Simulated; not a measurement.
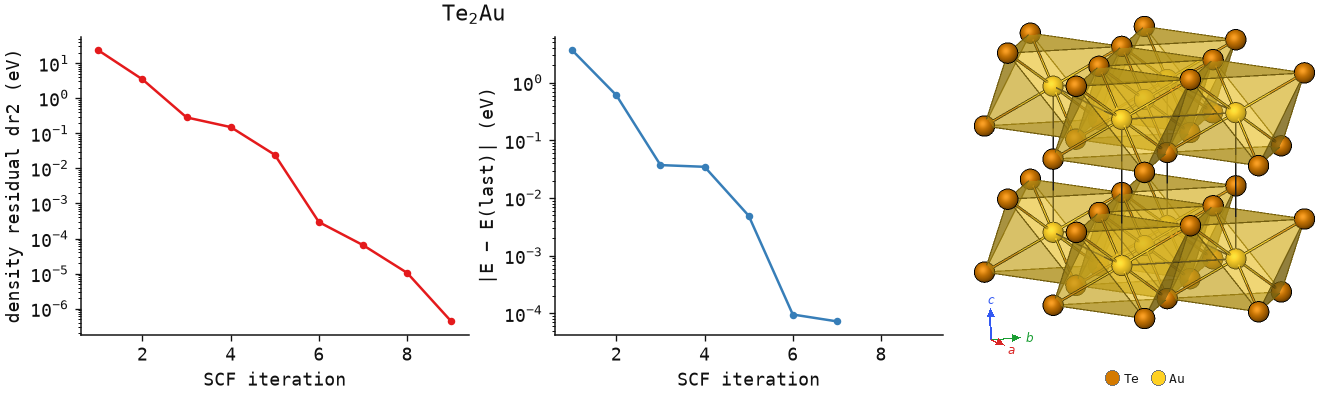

Beside the plot: the structure in its conventional cell.

The plot shows the SCF iterations of a calculation: density residual dr2, distance of the Harris–Foulkes energy from its last value. Energy differences below 3 × 10⁻⁶ eV aren't drawn.

Te₂Au (3 atoms in the cell), run with an electronic-structure code.

```
crystal:
  lattice:
    - [3.6543462068, -2.114826663, 0.0054470742]
    - [3.6543462068, 2.114826663, 0.0054470742]
    - [0.0041152685, 0.0, 5.1887341399]
  atoms:
    - { symbol: Te, position: [0.6693066703, 0.6693066703, 0.7122739983] }
    - { symbol: Te, position: [0.3306933297, 0.3306933297, 0.2877260017] }
    - { symbol: Au, position: [0.0, 0.0, 0.0] }
  symmetry: { detect: false }
basis:
  ecutwfc: 420
  ecutrho_ratio: 4
  xc_grid: 4
kpoints:
  mp_grid: { grid: [10, 10, 8] }
hamiltonian:
  xc: pbe
scf:
  occupations: { method: gaussian, width: 0.05 }
output:
  forces: true
  stress: true
magnetization:
  noncollinear: true
  spin_orbit: true
accuracy: high
```

Command:
```bash
dft run input.yaml --threads 4 --pin off --max-ram 7168MiB --backend cpu --events-out ev --progress --plain --runs-dir out
```

Q: Did the calculation converge?

A: It did not finish: the time limit cut it off after 9 iterations. The residual is still falling at the last step (down to 4 × 10⁻⁷).

Q: What is the residual at the start and at the end?

A: It starts near 20 and ends near 4 × 10⁻⁷ eV.

Timing: the run behind this (3 atoms in its input) was stopped at its time limit after 3.7 min of wall time on 4 threads of Arm Neoverse V1, with a peak memory of 5.2 GiB. The host was shared with other jobs. The program was a development build.
